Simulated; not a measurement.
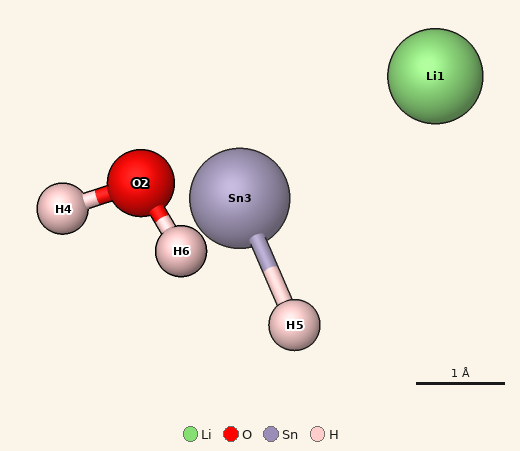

**Figure 1.** The input geometry (ball-and-stick view, seen at a tilt; atoms are numbered from 1 in the order of the input). Sticks mark near contacts.

## Single-point calculation of LiSnH3O

LiSnH3O, computed with RKS r2SCAN-D4/def2-TZVPP.

The geometry comes from this level: PBE0-D4/def2-TZVP.

### The input
```yaml
crystal:
  periodic: [false, false, false]
  atoms:
    - {symbol: Li, position_ang: [0.921619, -3.004645, 0.342013]}
    - {symbol: O, position_ang: [-0.383366, 0.403482, -0.883940]}
    - {symbol: Sn, position_ang: [-0.643980, -0.904009, 1.273606]}
    - {symbol: H, position_ang: [-1.036745, 1.102652, -0.786354]}
    - {symbol: H, position_ang: [0.864737, 0.032866, 1.566654]}
    - {symbol: H, position_ang: [0.451906, 0.788364, -0.593067]}
basis:
  gaussian: {orbitals: def2-TZVPP}
hamiltonian: {xc: r2scan, dispersion: d4}
```

Launch command:
```bash
dft run in.yaml --threads 2 --pin off --events-out ev --progress --plain --max-ram 4352MiB
```

### Log
```
Functional definition: r2SCAN
  name "r2SCAN"
  cite "Furness, Kaplan, Ning, Perdew & Sun, J. Phys. Chem. Lett. 11, 8208 (2020) doi:10.1021/acs.jpclett.0c02405"
  cite "Furness, Kaplan, Ning, Perdew & Sun, J. Phys. Chem. Lett. 11, 9248 (2020) doi:10.1021/acs.jpclett.0c03077"
  parent r2scan
  parameter k0 = 0.174
  parameter k1 = 0.065
  parameter a1 = 4.9479
  exchange = r2scan_x(k0 = k0, k1 = k1, a1 = a1)
  correlation = r2scan_c
861 factors; their error is unknown
mean field evaluation 1: about -8128.2371 eV, gradient 5.3e1 eV
mean field evaluation 2: about -8112.2540 eV, gradient 1.0e2 eV
mean field evaluation 4: about -8133.2447 eV, gradient 7.4e0 eV
mean field evaluation 8: about -8133.3787 eV, gradient 1.7e-1 eV
mean field evaluation 16: about -8133.3711 eV, gradient 7.0e-4 eV
mean field -8133.37108625 eV, -298.8958744228 hartree, gradient 7.4e-5 eV, S^2 0.000000; 0 other end points of the search recorded, 0 dependent functions left out
reference -8133.37110219 eV, -298.8958750084 hartree; 18, 18 occupied and 124, 124 virtual orbitals, 861 factors
Total energy: -8133.39163778 eV, -298.8966296776 hartree
```

### Results in brief

- outcome: converged
- total energy: −8133.3916 eV
- mean-field energy: −8133.3711 eV
- dispersion energy: −0.0205 eV
- SCF solution under orbital rotations: stable
- hardware: 2 threads of AMD EPYC, 23 GiB of memory available, shared host
- wall time: 2.5 s (CPU time 4.7 s)
- peak memory: 0.18 GiB
